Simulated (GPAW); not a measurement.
# Monolayer CaHI as photoemission might map it

A single sheet of CaHI, cut from the crystal (space group P4/nmm), with relaxed atoms (a = 3.965 Å in the plane). On the left, the states along lines of the zone; on the right, cuts at fixed wave vector, each scaled to its own maximum. Taken from a PBEsol calculation by GPAW (a plane-wave cutoff of 500 eV and 8 × 8 × 1 k-points). Zero is the highest filled state on the path.

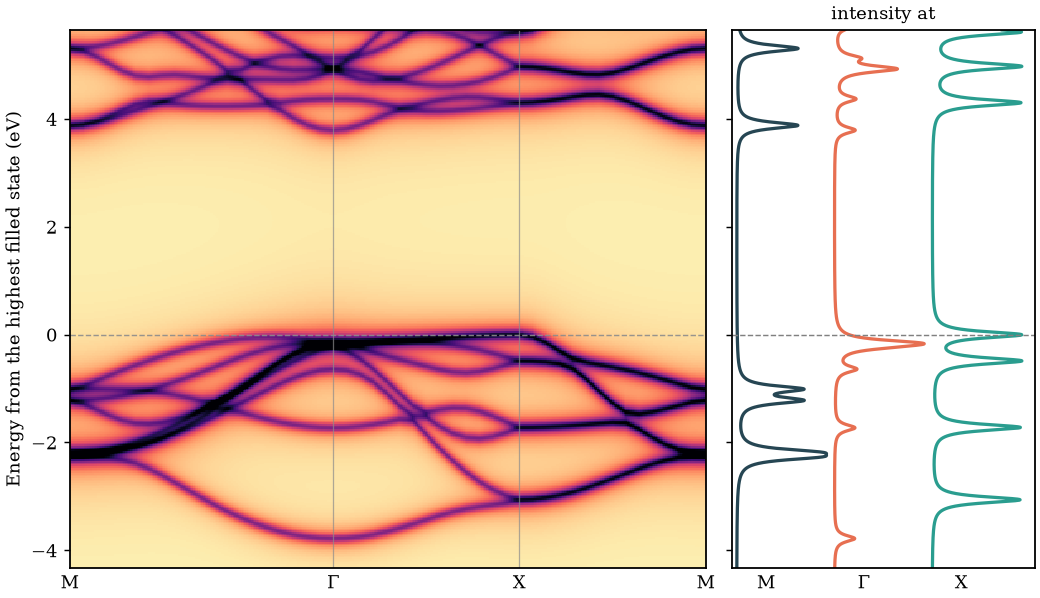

The highest filled state on the path lies at X, the lowest empty one at Γ: an indirect gap of 3.79 eV, with 3.94 eV for the smallest vertical step, at Γ. The curve at X has its uppermost filled peaks at 0.00 and −0.49 eV.

For this picture levels are drawn 140 meV wide (full width at half height), and joined by number between the computed points, so a crossing can look like a narrow gap; dark means much weight. Intensities here are pure spectral weight; light polarisation and matrix elements would change them. Photoemission itself sees only the part below zero. Whether CaHI takes this crystal structure at room conditions isn't tested here. Gaps from this functional are too small as a rule. The run has no spin–orbit coupling, which matters for I.

The run (GPAW, SCF and bands, PBEsol, CaHI, 6 atoms, k-mesh 8×8×1, cutoff 500 eV) took 7.2 min on 4 MPI ranks of Intel Xeon 6975P-C (Granite Rapids), shared host.
